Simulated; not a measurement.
# NH (triplet): from Hartree-Fock to the top rungs at distance N1–H2 = 1.040 Å, aug-cc-pVDZ, part 2 of 2

Gaussian basis; aug-cc-pVDZ, core rule «outside noble gas», up to 1 orbitals frozen.

### 9 CASSCF and MRCISD+Q, 4 electrons in 4 orbitals

in.yaml reads:

```yaml
crystal:
  periodic: [false, false, false]
  atoms:
    - {symbol: N, position_ang: [0.000000, 0.000000, 0.000000]}
    - {symbol: H, position_ang: [0.000000, 0.000000, 1.039652]}
basis:
  gaussian: {orbitals: aug-cc-pVDZ}
magnetization: {spin_polarized: false, initial_magnetization: 2}
correlation: {method: fic_mrcisd_q, electrons: outside_noble_gas, active_space: {window: {electrons: 4, orbitals: 4}}}
```

On the command line:

```bash
$ dft run in.yaml --threads 1 --pin off --events-out ev --progress --plain --max-ram 2393MiB
```

Log, cut to the lines that bear on the results:

```text
Functional definition: HF
  name "HF"
  cite "Fock, Z. Phys. 61, 126 (1930) doi:10.1007/BF01340294"
  parent pbe
[...]
315 factors; integrals over basis functions are off by at most 9.1e-4 eV
[...]
mean field -1495.66303984 eV, -54.9646029174 hartree, gradient 1.0e-6 eV, S^2 2.000000; 0 other end points of the search recorded, 0 dependent functions left out
reference -1495.66303984 eV, -54.9646029174 hartree; 5, 3 occupied and 27, 29 virtual orbitals, 315 factors
state -1496.29676435 eV, -54.9878918635 hartree
contracted CI cycle   1: correlation 0.00000000 eV, 0.0000000000 hartree, residual 1.65e1 eV
contracted CI cycle   2: correlation -2.97700675 eV, -0.1094029802 hartree, residual 2.84e0 eV
contracted CI cycle   3: correlation -3.07996365 eV, -0.1131865766 hartree, residual 6.86e-1 eV
contracted CI cycle   4: correlation -3.08710128 eV, -0.1134488796 hartree, residual 2.18e-1 eV
contracted CI cycle   5: correlation -3.08792881 eV, -0.1134792909 hartree, residual 7.85e-2 eV
contracted CI cycle   6: correlation -3.08803016 eV, -0.1134830154 hartree, residual 2.82e-2 eV
contracted CI cycle   7: correlation -3.08804332 eV, -0.1134834987 hartree, residual 1.06e-2 eV
contracted CI cycle   8: correlation -3.08804526 eV, -0.1134835702 hartree, residual 3.84e-3 eV
contracted CI cycle   9: correlation -3.08804551 eV, -0.1134835792 hartree, residual 1.31e-3 eV
contracted CI cycle  10: correlation -3.08804554 eV, -0.1134835803 hartree, residual 4.52e-4 eV
state -1496.29676435 eV, -54.9878918635 hartree; corrected -1499.51872457 eV, -55.1062967178 hartree
Total energy: -1499.51872457 eV, -55.1062967178 hartree
```

It took 0.75 s on 1 thread of Arm Neoverse N1, shared host.

From the report: 10 determinants; active occupations 1.97, 1.00, 1.00, 0.03.

### 10 CASSCF and NEVPT2, 4 electrons in 4 orbitals

Changes to in.yaml since step 9:

```diff
@@ -8,2 +8,2 @@
 magnetization: {spin_polarized: false, initial_magnetization: 2}
-correlation: {method: fic_mrcisd_q, electrons: outside_noble_gas, active_space: {window: {electrons: 4, orbitals: 4}}}
+correlation: {method: sc_nevpt2, electrons: outside_noble_gas, active_space: {window: {electrons: 4, orbitals: 4}}}
```

Launched as before.

Log:

```text
Functional definition: HF
  name "HF"
  cite "Fock, Z. Phys. 61, 126 (1930) doi:10.1007/BF01340294"
  parent pbe
  exchange = exact_x
  correlation = 0
315 factors; integrals over basis functions are off by at most 9.1e-4 eV
mean field evaluation 1: about -1495.2829 eV, gradient 8.6e0 eV
mean field evaluation 2: about -1495.2829 eV, gradient 8.6e0 eV
mean field evaluation 4: about -1495.6550 eV, gradient 9.7e-1 eV
mean field evaluation 8: about -1495.6630 eV, gradient 7.9e-6 eV
mean field -1495.66303984 eV, -54.9646029174 hartree, gradient 1.0e-6 eV, S^2 2.000000; 0 other end points of the search recorded, 0 dependent functions left out
reference -1495.66303984 eV, -54.9646029174 hartree; 5, 3 occupied and 27, 29 virtual orbitals, 315 factors
state -1496.29676435 eV, -54.9878918635 hartree
state -1496.29676435 eV, -54.9878918635 hartree; corrected -1498.94530310 eV, -55.0852238672 hartree
Total energy: -1498.94530310 eV, -55.0852238672 hartree
```

Wall time 0.33 s (1 thread of Arm Neoverse N1, shared host).

From the report: 10 determinants; active occupations 1.97, 1.00, 1.00, 0.03.

### 11 CASSCF and MRCISD+Q, 6 electrons in 5 orbitals

in.yaml reads:

```yaml
crystal:
  periodic: [false, false, false]
  atoms:
    - {symbol: N, position_ang: [0.000000, 0.000000, 0.000000]}
    - {symbol: H, position_ang: [0.000000, 0.000000, 1.039652]}
basis:
  gaussian: {orbitals: aug-cc-pVDZ}
magnetization: {spin_polarized: false, initial_magnetization: 2}
correlation: {method: fic_mrcisd_q, electrons: outside_noble_gas, active_space: {window: {electrons: 6, orbitals: 5}, shells: [{species: H, l: s, shell: 1}, {species: "N", l: s, shell: 2}, {species: "N", l: p, shell: 2}]}}
```

Same command.

Log, cut to the lines that bear on the results:

```text
Functional definition: HF
  name "HF"
  cite "Fock, Z. Phys. 61, 126 (1930) doi:10.1007/BF01340294"
  parent pbe
[...]
510 factors; integrals over basis functions are off by at most 1.1e-7 eV
[...]
mean field -1495.66304070 eV, -54.9646029487 hartree, gradient 1.0e-6 eV, S^2 2.000000; 0 other end points of the search recorded, 0 dependent functions left out
reference -1495.66304070 eV, -54.9646029487 hartree; 5, 3 occupied and 27, 29 virtual orbitals, 510 factors
state -1496.36774011 eV, -54.9905001745 hartree
contracted CI cycle   1: correlation 0.00000000 eV, 0.0000000000 hartree, residual 1.64e1 eV
contracted CI cycle   2: correlation -2.93414072 eV, -0.1078276825 hartree, residual 2.74e0 eV
contracted CI cycle   3: correlation -3.02004711 eV, -0.1109846841 hartree, residual 5.44e-1 eV
contracted CI cycle   4: correlation -3.02463266 eV, -0.1111531999 hartree, residual 1.43e-1 eV
contracted CI cycle   5: correlation -3.02494009 eV, -0.1111644978 hartree, residual 3.24e-2 eV
contracted CI cycle   6: correlation -3.02495402 eV, -0.1111650099 hartree, residual 7.15e-3 eV
contracted CI cycle   7: correlation -3.02495473 eV, -0.1111650360 hartree, residual 1.60e-3 eV
contracted CI cycle   8: correlation -3.02495477 eV, -0.1111650374 hartree, residual 3.94e-4 eV
state -1496.36774011 eV, -54.9905001745 hartree; corrected -1499.51937623 eV, -55.1063206655 hartree
Total energy: -1499.51937623 eV, -55.1063206655 hartree
Checks for a lower state left out: starts, orbital_swaps
```

Wall time 0.75 s (1 thread of Arm Neoverse N1, shared host).

From the report: 24 determinants; active occupations 2.00, 1.97, 1.00, 1.00, 0.03.

### 12 CASSCF and NEVPT4(SD), 6 electrons in 5 orbitals

in.yaml reads:

```yaml
crystal:
  periodic: [false, false, false]
  atoms:
    - {symbol: N, position_ang: [0.000000, 0.000000, 0.000000]}
    - {symbol: H, position_ang: [0.000000, 0.000000, 1.039652]}
basis:
  gaussian: {orbitals: aug-cc-pVDZ}
magnetization: {spin_polarized: false, initial_magnetization: 2}
correlation: {method: fic_nevpt4_sd, electrons: outside_noble_gas, active_space: {window: {electrons: 6, orbitals: 5}, shells: [{species: H, l: s, shell: 1}, {species: "N", l: s, shell: 2}, {species: "N", l: p, shell: 2}]}}
```

Same command.

Log:

```text
Functional definition: HF
  name "HF"
  cite "Fock, Z. Phys. 61, 126 (1930) doi:10.1007/BF01340294"
  parent pbe
  exchange = exact_x
  correlation = 0
510 factors; integrals over basis functions are off by at most 1.1e-7 eV
mean field evaluation 1: about -1495.2829 eV, gradient 8.6e0 eV
mean field evaluation 2: about -1495.2829 eV, gradient 8.6e0 eV
mean field evaluation 4: about -1495.6550 eV, gradient 9.7e-1 eV
mean field evaluation 8: about -1495.6630 eV, gradient 7.9e-6 eV
mean field -1495.66304070 eV, -54.9646029487 hartree, gradient 1.0e-6 eV, S^2 2.000000; 0 other end points of the search recorded, 0 dependent functions left out
reference -1495.66304070 eV, -54.9646029487 hartree; 5, 3 occupied and 27, 29 virtual orbitals, 510 factors
state -1496.36774011 eV, -54.9905001745 hartree
state -1496.36774011 eV, -54.9905001745 hartree; corrected -1499.46406530 eV, -55.1042880265 hartree
Total energy: -1499.46406530 eV, -55.1042880265 hartree
Checks for a lower state left out: starts, orbital_swaps
```

Run time: 0.69 s. Hardware: 1 thread of Arm Neoverse N1, shared host.

From the report: 24 determinants; active occupations 2.00, 1.97, 1.00, 1.00, 0.03.

### 13 CASSCF and NEVPT2, 6 electrons in 5 orbitals

in.yaml reads:

```yaml
crystal:
  periodic: [false, false, false]
  atoms:
    - {symbol: N, position_ang: [0.000000, 0.000000, 0.000000]}
    - {symbol: H, position_ang: [0.000000, 0.000000, 1.039652]}
basis:
  gaussian: {orbitals: aug-cc-pVDZ}
magnetization: {spin_polarized: false, initial_magnetization: 2}
correlation: {method: sc_nevpt2, electrons: outside_noble_gas, active_space: {window: {electrons: 6, orbitals: 5}, shells: [{species: H, l: s, shell: 1}, {species: "N", l: s, shell: 2}, {species: "N", l: p, shell: 2}]}}
```

Same command.

Log:

```text
Functional definition: HF
  name "HF"
  cite "Fock, Z. Phys. 61, 126 (1930) doi:10.1007/BF01340294"
  parent pbe
  exchange = exact_x
  correlation = 0
510 factors; integrals over basis functions are off by at most 1.1e-7 eV
mean field evaluation 1: about -1495.2829 eV, gradient 8.6e0 eV
mean field evaluation 2: about -1495.2829 eV, gradient 8.6e0 eV
mean field evaluation 4: about -1495.6550 eV, gradient 9.7e-1 eV
mean field evaluation 8: about -1495.6630 eV, gradient 7.9e-6 eV
mean field -1495.66304070 eV, -54.9646029487 hartree, gradient 1.0e-6 eV, S^2 2.000000; 0 other end points of the search recorded, 0 dependent functions left out
reference -1495.66304070 eV, -54.9646029487 hartree; 5, 3 occupied and 27, 29 virtual orbitals, 510 factors
state -1496.36774011 eV, -54.9905001745 hartree
state -1496.36774011 eV, -54.9905001745 hartree; corrected -1498.88282288 eV, -55.0829277615 hartree
Total energy: -1498.88282288 eV, -55.0829277615 hartree
Checks for a lower state left out: starts, orbital_swaps
```

It took 0.36 s on 1 thread of Arm Neoverse N1, shared host.

From the report: 24 determinants; active occupations 2.00, 1.97, 1.00, 1.00, 0.03.

### 14 Full CI

in.yaml reads:

```yaml
crystal:
  periodic: [false, false, false]
  atoms:
    - {symbol: N, position_ang: [0.000000, 0.000000, 0.000000]}
    - {symbol: H, position_ang: [0.000000, 0.000000, 1.039652]}
basis:
  gaussian: {orbitals: aug-cc-pVDZ}
magnetization: {spin_polarized: false, initial_magnetization: 2}
correlation: {method: fci, electrons: outside_noble_gas}
```

The command is unchanged.

Log:

```text
Functional definition: HF
  name "HF"
  cite "Fock, Z. Phys. 61, 126 (1930) doi:10.1007/BF01340294"
  parent pbe
  exchange = exact_x
  correlation = 0
510 factors; integrals over basis functions are off by at most 1.1e-7 eV
mean field evaluation 1: about -1495.2829 eV, gradient 8.6e0 eV
mean field evaluation 2: about -1495.2829 eV, gradient 8.6e0 eV
mean field evaluation 4: about -1495.6550 eV, gradient 9.7e-1 eV
mean field evaluation 8: about -1495.6630 eV, gradient 7.9e-6 eV
mean field -1495.66304070 eV, -54.9646029487 hartree, gradient 1.0e-6 eV, S^2 2.000000; 0 other end points of the search recorded, 0 dependent functions left out
mean field evaluation 16: about -1495.8581 eV, gradient 7.1e-1 eV
1 core orbitals not correlated: weight in the atoms' cores, before any rotation towards them, 1.000 or more for the frozen orbitals, at most 0.000 for the correlated occupied ones
reference -1495.66304070 eV, -54.9646029487 hartree; 4, 2 occupied and 27, 29 virtual orbitals, 510 factors
state -1499.51522023 eV, -55.1061679355 hartree
Total energy: -1499.51522023 eV, -55.1061679355 hartree
```

It took 81 s on 1 thread of Arm Neoverse N1, shared host; peak memory 0.56 GiB.

From the report: 5,037,396 determinants, symmetry A2.

### 15 How many determinants matter

Natural occupations of the FCI state about the gap (report; correlated orbitals 1 to 10): 1.967, 1.952, 0.992, 0.992, 0.033, 0.014, 0.009, 0.009, 0.006, 0.005. The count of effectively unpaired electrons, Σ n²(2 − n)², is 2.02; a single determinant of this spin has 2.

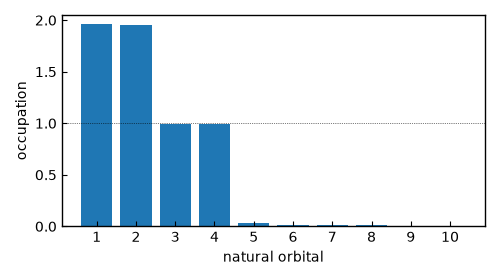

Natural occupations of the FCI state.

### 16 Misses and costs

The yardstick is full CI for this spin, exact in this basis with these frozen cores. Rows without a time come out of other runs: HF, MP2 and CCSD of CCSD(T), CCSDT of CCSDT(Q), CASSCF and MRCISD of the multireference runs. The times of RCCSD(T), UCCSD(T) include forces.

Differences are taken before rounding.

```tsv
method	energy from the lowest RHF (meV)	from FCI (meV)	time
RHF	0.0	+3852.2	
UHF	-199.7	+3652.5	
RMP2	-3207.2	+645.0	
UMP2	-3209.9	+642.3	
CISD	-3688.1	+164.1	1.1 s
RCCSD	-3767.3	+84.9	
UCCSD	-3771.0	+81.1	
RCCSD(T)	-3836.9	+15.3	1.4 s
UCCSD(T)	-3838.3	+13.9	1.4 s
BCCD(T)	-3836.6	+15.6	0.72 s
RCCSDT	-3849.1	+3.1	
UCCSDT	-3850.4	+1.8	
RCCSDT(Q)	-3852.3	-0.1	4.8 s
UCCSDT(Q)	-3853.7	-1.5	4.5 s
CASSCF pair	-633.7	+3218.5	
NEVPT2 pair	-3282.3	+569.9	0.33 s
MRCISD pair	-3721.8	+130.4	
MRCISD+Q pair	-3855.7	-3.5	0.75 s
CASSCF valence	-704.7	+3147.5	
NEVPT2 valence	-3219.8	+632.4	0.36 s
NEVPT4(SD) valence	-3801.0	+51.2	0.69 s
MRCISD valence	-3729.7	+122.5	
MRCISD+Q valence	-3856.3	-4.2	0.75 s
FCI	-3852.2	0	81 s
```

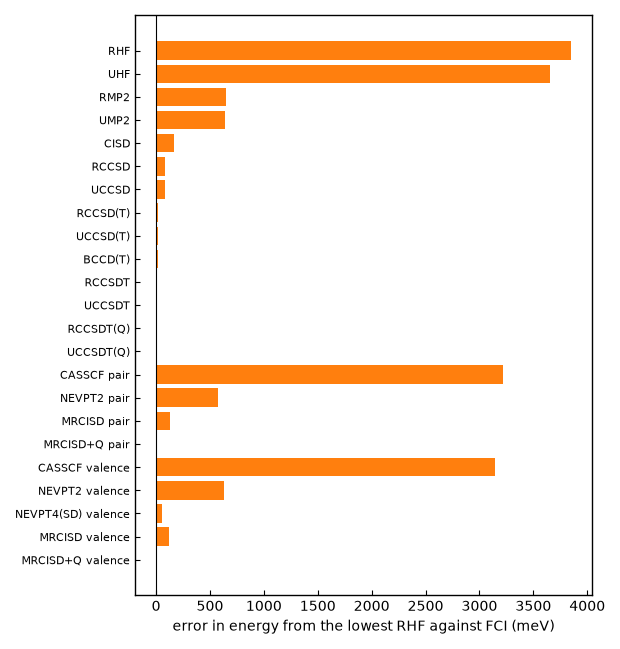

How far each level lands from FCI.

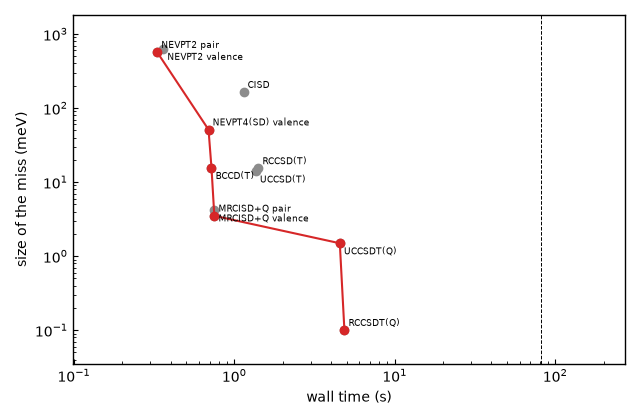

Accuracy for the time spent; red marks the levels that beat every quicker one drawn (of those quicker than the yardstick), and the dashed line is the time of FCI. Misses under 0.1 meV are drawn at that value. Times are from a shared host. Runs this short are mostly start-up, so their order is noise.

### 17 What came out

What follows sums up all 2 parts.

| quantity | value |
| --- | --- |
| FCI below the RHF energy | -3.8522 eV |
| RMP2 from FCI | +645.0 meV |
| UMP2 from FCI | +642.3 meV |
| RCCSD from FCI | +84.9 meV |
| RCCSD(T) from FCI | +15.3 meV |
| UCCSD(T) from FCI | +13.9 meV |
| RCCSDT(Q) from FCI | -0.1 meV |
| UCCSDT(Q) from FCI | -1.5 meV |
| NEVPT2 pair from FCI | +569.9 meV |
| MRCISD+Q pair from FCI | -3.5 meV |
| NEVPT2 valence from FCI | +632.4 meV |
| levels within 1 kcal/mol (43 meV) | RCCSD(T), UCCSD(T), BCCD(T), RCCSDT, UCCSDT, RCCSDT(Q), UCCSDT(Q), MRCISD+Q pair, MRCISD+Q valence |
| T1 diagnostic | 0.021 |
| effectively unpaired electrons | 2.02 |

**Reading.** RCCSD(T) misses by +15.3 meV, 0.4 % of the correlation energy. MRCISD+Q pair, MRCISD+Q valence fall below full CI: the +Q correction isn't variational, and the cores differ from full CI's. One determinant dominates. Of the multireference levels listed MRCISD+Q pair comes nearest in total energy (-3.5 meV), which doesn't show that its space is the better one. These misses are within one basis, not against nature; the frozen cores of restricted and unrestricted runs differ, which can shift their rows.
